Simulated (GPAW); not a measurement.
## Cost against accuracy in the optics of CoSi2

Settings are changed, step by step, from a base run on CoSi2. The cell comes from an older database entry, whose edges can differ from later determinations, mostly by under a per cent.

Program: GPAW 26.7.0. Level of theory: DFT, RPBE, plane-wave PAW (GPAW data sets), scalar-relativistic, RPA, optical limit. Results are calculated unless marked as measured.

The database entry behind the starting cell differs from later determinations by our own check (0.1 to 0.3 % short, probably kX units), so it need not match the best structure at ambient conditions.

**1. Starting point**

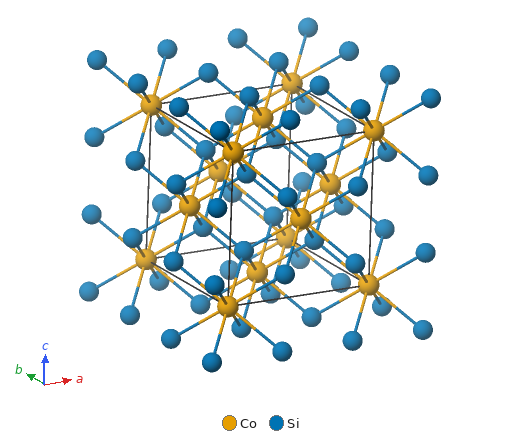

The starting structure, seen slightly off an axis (cobalt orange, silicon blue). This picture shows the conventional cell, with its axes. Some periodic images of atoms are drawn too.

**2. Ground state**

First the ground state: is it a metal or has it a gap?

This step: DFT, RPBE, plane-wave PAW (GPAW data sets), scalar-relativistic, ground state (GPAW 26.7.0).

Contents of gs.py:

```python
from ase import Atoms
from ase.dft.bandgap import bandgap
from gpaw import GPAW, PW, FermiDirac

atoms = Atoms(['Co', 'Si', 'Si'],
              cell=[[0.000000000000, 2.678000000000, 2.678000000000],
                    [2.678000000000, 0.000000000000, 2.678000000000],
                    [2.678000000000, 2.678000000000, 0.000000000000]],
              scaled_positions=[[0.000000000000, 0.000000000000, 0.000000000000],
                                [0.750000000000, 0.750000000000, 0.750000000000],
                                [0.250000000000, 0.250000000000, 0.250000000000]],
              pbc=[True, True, True])
atoms.set_initial_magnetic_moments([2.0, 0.0, 0.0])
atoms.calc = GPAW(mode=PW(500), xc='RPBE', kpts={'size': (7, 7, 7), 'gamma': True},
                  occupations=FermiDirac(0.05), maxiter=150, txt='gs.txt')
print('energy (eV)', atoms.get_potential_energy())
print('Fermi level (eV)', atoms.calc.get_fermi_level())
print('valence electrons', atoms.calc.get_number_of_electrons())
print('gap (eV)', bandgap(atoms.calc, output=None)[0])
print('direct gap (eV)', bandgap(atoms.calc, direct=True, output=None)[0])
print('moments', atoms.get_magnetic_moments().round(3).tolist())
atoms.calc.write('gs.gpw')
```

Run with:

```bash
$ OMP_NUM_THREADS=1 python gs.py
```

Numbers of over 12 decimals in the logs are rounded to 6 here.

Log:

```text
__  _  _
 | _ |_)|_||  |
 |__||  | ||/\| - 26.7.0

Versions:
  Python: 3.12.14
  ASE:    3.29.0
  Numpy:  2.5.5
  Scipy:  1.18.1
  Libxc:  7.0.0

Input parameters:
  mode=PW(ecut=500.0),
  kpts=MonkhorstPack(size=(7, 7, 7), gamma=True),
  maxiter=150,
  occupations=Occupations(name='fermi-dirac', width=0.05, fixmagmom=False),
  xc=XC(name='RPBE')

Diagonalizing LCAO Hamiltonian
Converting LCAO to pw mode

[...]
|         13 |        15.448 |     0.000 |        15.448 |     0.000 |
|        ... |               |           |               |           |
|         15 |        15.448 |     0.000 |        15.448 |     0.000 |

No gap
No difference between direct/indirect transitions

--- standard output ---
energy (eV) -19.105599
Fermi level (eV) 9.779323
valence electrons 17.0
gap (eV) 0.0
direct gap (eV) 0.0
moments [0.0, 0.0, 0.0]
[key lines of the parts left out:]
Converged in 11 steps
Free energy:     -19.109903
dipole moment: (-14.457984, -14.457984, -14.457984)  # |e|*Ang
```

Elapsed: 11 s, on 1 thread of Arm Neoverse V2, shared host; peak memory 0.15 GiB.

Numbers from this step:

| Quantity | Value |
| --- | --- |
| energy | -19.11 eV |
| Fermi energy | 9.779 eV |
| electrons | 17 |

There are states at the Fermi level within the smearing, so the occupations stay smeared and the carriers get a Drude term.

**3. Bands for the response**

The response needs many more empty bands than the density does.

This step: DFT, RPBE, plane-wave PAW (GPAW data sets), scalar-relativistic, bands at fixed density (GPAW 26.7.0).

Contents of nscf.py:

```python
from ase.dft.bandgap import bandgap
from gpaw import GPAW, FermiDirac

calc = GPAW('gs.gpw').fixed_density(kpts={'size': (16, 16, 16), 'gamma': True}, nbands=36, convergence={'bands': 30},
                                    occupations=FermiDirac(0.05), txt='nscf.txt')
print('gap (eV)', bandgap(calc, output=None)[0])
print('direct gap (eV)', bandgap(calc, direct=True, output=None)[0])
print('top band over the Fermi level (eV)', min(calc.get_eigenvalues(kpt=k)[29] for k in range(len(calc.get_ibz_k_points()))) - calc.get_fermi_level())
calc.write('full.gpw', mode='all')
```

Run with:

```bash
$ OMP_NUM_THREADS=1 python nscf.py
```

Log:

```text
Diagonalizing LCAO Hamiltonian
Converting LCAO to pw mode
convergence criteria:
- Maximum integral of absolute [eigenst]ate change: 4e-08 eV^2 / valence electron
maximum number of iterations: 150

SCF iterations
|iter     |      energy | eigst |  dens |  magmom |
|iter:   1||             | +3.00 |       |  +0.0000|
|iter:   2||             | +1.08 |       |  +0.0000|
|iter:   3||             | -0.30 |       |  +0.0000|
[...]
[... 35 further cycles ...]
[...]
|iter:  53||             | -7.34 |       |  +0.0000|
|iter:  54||             | -7.36 |       |  +0.0000|
|iter:  55||             | -7.41c|       |  +0.0000|
SCF steps: 55
  __  _  _
 | _ |_)|_||  |
 |__||  | ||/\| - 26.7.0

Versions:
  Python: 3.12.14
  ASE:    3.29.0
  Numpy:  2.5.5
  Scipy:  1.18.1
  Libxc:  7.0.0

Input parameters:
  mode=PW(ecut=500.0),
  convergence={'bands': 30},
  gpts=array([20, 20, 20]),
  kpts=MonkhorstPack(size=(16, 16, 16), gamma=True),
  maxiter=150,
  nbands=36,
  occupations=Occupations(name='fermi-dirac', width=0.05, fixmagmom=False),
  parallel={},
  xc=XC(name='RPBE')

--- standard output ---
gap (eV) 0.0
direct gap (eV) 0.0
top band over the Fermi level (eV) 26.422156
```

Wall time 7.4 min (1 thread); peak memory 0.35 GiB.

**4. Dielectric function, RPA**

Local fields let the induced charge screen the field inside the cell, which as a rule lowers ε, most along directions where the density is uneven.

This step: DFT, RPBE, plane-wave PAW (GPAW data sets), scalar-relativistic, RPA, optical limit (GPAW 26.7.0).

Contents of df.py:

```python
from gpaw.response.df import DielectricFunction

df = DielectricFunction('full.gpw', frequencies={'type': 'nonlinear', 'domega0': 0.03, 'omega2': 8},
                        ecut=30,
                        eta=0.05,
                        nbands=30,
                        rate=0.03,
                        txt='df.txt')
for direction in ['x']:
    df.get_dielectric_function(xc='RPA', direction=direction, filename=f'df_{direction}.csv')
```

Run with:

```bash
$ OMP_NUM_THREADS=1 python df.py
```

Log:

```text
Using integrator: PointIntegrator
NonLinearFrequencyDescriptor(from 0.000 to 44.848 eV, 451 points)
Nonperiodic BCs:  [False False False]
Using integrator: PointIntegrator
NonLinearFrequencyDescriptor(from 0.000 to 44.848 eV, 451 points)
Nonperiodic BCs:  [False False False]
Using integrator: PointIntegrator

Calculating chi0 body with:
    Ground state adapter containing:
    Number of spins: 2
    Number of kpoints: 4096
    Number of irreducible kpoints: 145
    Number of completely occupied states: 6
    Number of partially occupied states: 9

[...]
Integral kind: spectral function wings

Calculating drude chi0 with:
    Number of frequency points:451
    Plasma frequency decay rate: 0.03 eV

    Ground state adapter containing:
    Number of spins: 2
    Number of kpoints: 4096
    Number of irreducible kpoints: 145
    Number of completely occupied states: 6
    Number of partially occupied states: 9

Symmetries of q_c:
    Direct symmetries (Uq -> q): 48
    Indirect symmetries (TUq -> q): 0
In total 48 allowed symmetries.

145 groups of equivalent kpoints. 96.4599609375% reduction.

Integral kind: intraband
Plasma frequency:
[[5.96-0.j 0.  -0.j 0.  -0.j]
 [0.  +0.j 5.96-0.j 0.  +0.j]
 [0.  -0.j 0.  +0.j 5.96-0.j]]
```

The job ended after 22 s (1 thread; peak memory 0.25 GiB).

This step gave:

| Item | Value |
| --- | --- |
| centre of weight of the strongest loss peak in the window | 20.30 eV |

The Im ε, E ∥ x has structure finer than the step of the table below, so its rows give means over 1 eV, whole bins alone (the curve runs from 0.305 to 26.3 eV). Peaks (eV: height): 2.1: 8.42, 3.0: 15.7, 4.2: 13.4, 5.4: 21.2, 6.0: 19.7.

Sum at mesh points, not converged in k. The Im ε, E ∥ x by photon energy; means over each step:

```
photon energy (eV)  Im ε, E ∥ x
                 1         14.7
                 2         5.96
                 3         12.6
                 4         10.3
                 5         13.1
                 6         16.1
                 7         7.94
                 8         5.05
                 9         3.15
                10         2.12
                11         1.68
                12         1.15
                13        0.829
                14        0.618
                15        0.514
                16        0.437
                17        0.363
                18        0.271
                19        0.277
                20        0.244
                21        0.211
                22        0.201
                23        0.172
                24        0.154
                25        0.141
```

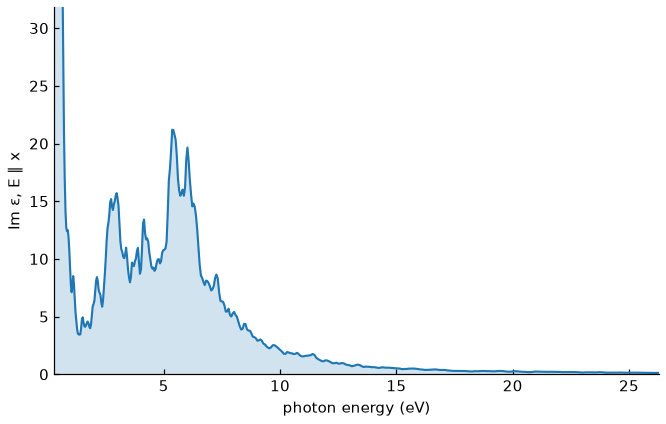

Im ε, E ∥ x, plotted against photon energy.

**5. Tetrahedron sum**

Tetrahedron integration interpolates energies linearly between mesh points.

Changes to df.py since step 4:

```diff
@@ -6,2 +6,3 @@
                         nbands=30,
+                        integrationmode='tetrahedron integration',
                         rate=0.03,
```

Run with:

```bash
$ OMP_NUM_THREADS=1 python df.py
```

Log:

```text
Using integrator: TetrahedronIntegrator
NonLinearFrequencyDescriptor(from 0.000 to 44.848 eV, 451 points)
Nonperiodic BCs:  [False False False]
Using integrator: TetrahedronIntegrator
NonLinearFrequencyDescriptor(from 0.000 to 44.848 eV, 451 points)
Nonperiodic BCs:  [False False False]
Using integrator: TetrahedronIntegrator

Calculating chi0 body with:
    Ground state adapter containing:
    Number of spins: 2
    Number of kpoints: 4096
    Number of irreducible kpoints: 145
    Number of completely occupied states: 6
    Number of partially occupied states: 9

[...]
In total 48 allowed symmetries.

145 groups of equivalent kpoints. 96.4599609375% reduction.

Calculating drude chi0 with:
    Number of frequency points:451
    Plasma frequency decay rate: 0.03 eV

    Ground state adapter containing:
    Number of spins: 2
    Number of kpoints: 4096
    Number of irreducible kpoints: 145
    Number of completely occupied states: 6
    Number of partially occupied states: 9

Symmetries of q_c:
    Direct symmetries (Uq -> q): 48
    Indirect symmetries (TUq -> q): 0
In total 48 allowed symmetries.

145 groups of equivalent kpoints. 96.4599609375% reduction.

Plasma frequency:
[[6.08+0.j 0.  +0.j 0.  +0.j]
 [0.  +0.j 6.08+0.j 0.  +0.j]
 [0.  +0.j 0.  +0.j 6.08+0.j]]
```

The job ended after 28 s (1 thread; peak memory 0.26 GiB).

Read-outs, printed or worked out from the files:

| Property | Result |
| --- | --- |
| centre of weight of the strongest loss peak in the window | 20.47 eV |

The tetrahedron sum gives smoother curves; where it departs from the point sum, at least one of the two isn't converged on this mesh.

The Im ε has structure finer than the step of the table below, so its rows give means over 2 eV, whole bins alone (the curve runs from 0.305 to 26.3 eV). Peaks (eV: height): base run 2.1: 8.42, 3.0: 15.7, 4.2: 13.4, 5.4: 21.2, 6.0: 19.7; tetrahedron sum 3.0: 15.7, 5.4: 22.2, 6.0: 17.9.

The runs together. Table of Im ε by photon energy; means over each step:

```csv
photon energy (eV),base run,tetrahedron sum
2,7.84,7.90
4,10.4,10.5
6,14.2,14.2
8,5.31,5.36
10,2.17,2.21
12,1.21,1.22
14,0.639,0.638
16,0.436,0.441
18,0.288,0.288
20,0.242,0.241
22,0.199,0.201
24,0.154,0.153
```

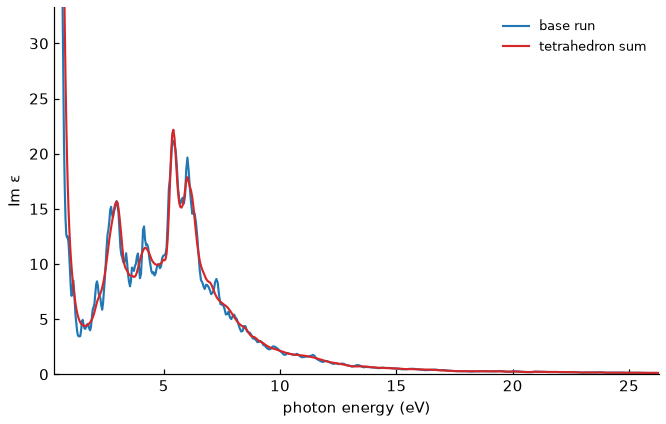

Im ε against photon energy.

The centre of weight of the strongest loss peak goes from 20.3 to 20.5 eV, at about the same cost with the bands' step included (this step alone took 28 s, against 22 s).

**6. Local-field cutoff, 20 eV**

Local fields come from the short-wavelength part of the response; the cutoff sets how many plane waves describe it.

Contents of df.py:

```python
from gpaw.response.df import DielectricFunction

df = DielectricFunction('full.gpw', frequencies={'type': 'nonlinear', 'domega0': 0.03, 'omega2': 8},
                        ecut=20,
                        eta=0.05,
                        nbands=30,
                        rate=0.03,
                        txt='df.txt')
for direction in ['x']:
    df.get_dielectric_function(xc='RPA', direction=direction, filename=f'df_{direction}.csv')
```

Run with:

```bash
$ OMP_NUM_THREADS=1 python df.py
```

Log:

```text
Using integrator: PointIntegrator
NonLinearFrequencyDescriptor(from 0.000 to 44.848 eV, 451 points)
Nonperiodic BCs:  [False False False]
Using integrator: PointIntegrator
NonLinearFrequencyDescriptor(from 0.000 to 44.848 eV, 451 points)
Nonperiodic BCs:  [False False False]
Using integrator: PointIntegrator

Calculating chi0 body with:
    Ground state adapter containing:
    Number of spins: 2
    Number of kpoints: 4096
    Number of irreducible kpoints: 145
    Number of completely occupied states: 6
    Number of partially occupied states: 9

[...]
Integral kind: spectral function wings

Calculating drude chi0 with:
    Number of frequency points:451
    Plasma frequency decay rate: 0.03 eV

    Ground state adapter containing:
    Number of spins: 2
    Number of kpoints: 4096
    Number of irreducible kpoints: 145
    Number of completely occupied states: 6
    Number of partially occupied states: 9

Symmetries of q_c:
    Direct symmetries (Uq -> q): 48
    Indirect symmetries (TUq -> q): 0
In total 48 allowed symmetries.

145 groups of equivalent kpoints. 96.4599609375% reduction.

Integral kind: intraband
Plasma frequency:
[[5.96-0.j 0.  -0.j 0.  -0.j]
 [0.  +0.j 5.96-0.j 0.  +0.j]
 [0.  -0.j 0.  +0.j 5.96-0.j]]
```

It took 22 s on 1 thread; peak memory 0.25 GiB.

This step gave:

```
centre of weight of the strongest loss peak in the window : 20.14 eV
```

The local-field cutoff is low, so local fields may not be converged.

The Im ε has structure finer than the step of the table below, so its rows give means over 2 eV, whole bins alone (the curve runs from 0.305 to 26.3 eV). Peaks (eV: height): base run 2.1: 8.42, 3.0: 15.7, 4.2: 13.4, 5.4: 21.2, 6.0: 19.7; local-field cutoff, 20 eV 3.0: 15.7, 4.2: 13.4, 5.4: 21.6, 6.0: 19.4.

The runs together. The Im ε by photon energy; means over each step:

| photon energy (eV) | base run | local-field cutoff, 20 eV |
| --- | --- | --- |
| 2 | 7.84 | 7.85 |
| 4 | 10.4 | 10.4 |
| 6 | 14.2 | 14.1 |
| 8 | 5.31 | 5.40 |
| 10 | 2.17 | 2.19 |
| 12 | 1.21 | 1.21 |
| 14 | 0.639 | 0.634 |
| 16 | 0.436 | 0.424 |
| 18 | 0.288 | 0.284 |
| 20 | 0.242 | 0.227 |
| 22 | 0.199 | 0.205 |
| 24 | 0.154 | 0.157 |

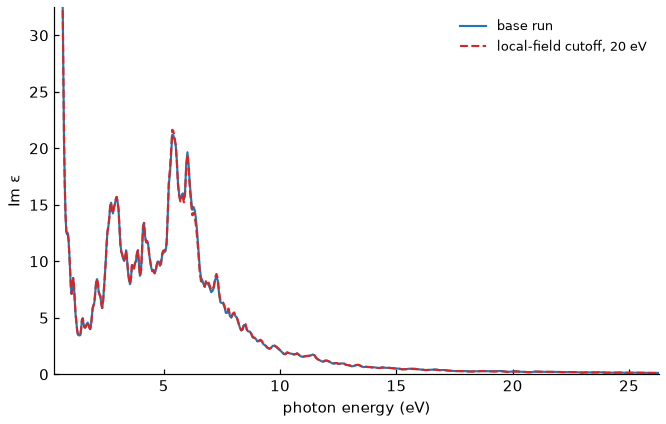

Im ε, plotted against photon energy.

The centre of weight of the strongest loss peak goes from 20.3 to 20.1 eV, at about the same cost with the bands' step included (this step alone took 22 s, against 22 s).

**7. The ladder**

Times include the step that made the bands; memory is that of the last step alone.

Times are for 1 thread of Arm Neoverse V2, shared host. The series side by side:

```
no.                        run  centre of weight of the strongest loss peak in the window (eV)     time  memory (GiB)
  1   dielectric function, RPA                                                           20.30  7.8 min          0.25
  2            tetrahedron sum                                                           20.47  7.9 min          0.26
  3  local-field cutoff, 20 eV                                                           20.14  7.7 min          0.25
```

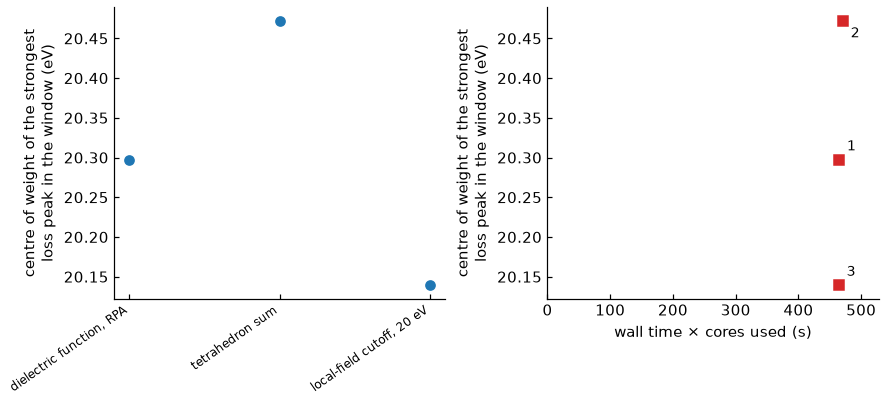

The series as plots; the last panel sets the first result against cost, with the runs numbered as in the table.

**8. Outcome**

```yaml
centre_of_weight_of_the_strongest_loss_peak_in_the_window_first_axis: 20.3 eV
```

The centre of weight of the loss peak changes by under 1 % in “tetrahedron sum” and “local-field cutoff, 20 eV”. The carriers' damping of 0.03 eV is typed, not computed; it shapes the response at the lowest energies. The magnetic state comes from one start and need not be the lowest. The curves end at 26 eV, about where the summed bands run out. In this version of GPAW the matrix elements of the optical limit are incomplete, which can lower ε − 1 by up to a tenth where first-row anions or d states rule, and shift it by more in d metals. GPAW's carrier term has the form −ωp²/(ω + i·rate)², which damps like twice the rate and fails at low energy, so the curves leave the lowest energies out. In the base run the sum runs over mesh points 0.13 Å⁻¹ apart with no interpolation, so peaks are partly noise of the mesh, and the Drude plasma energy, a sum over the Fermi surface, isn't converged.

[Machine, clock and banner lines and Python warnings are left out of the logs.]

[Logs are printed without paths, hosts, clocks, repeated set-up lines and the standing remarks that a program may print on its own settings, such as how far it seeks lower states.]

[Hosts, paths, dates, database ids (printed as entryN), source tags and the programs' standing remarks are cut or masked in the printed files.]
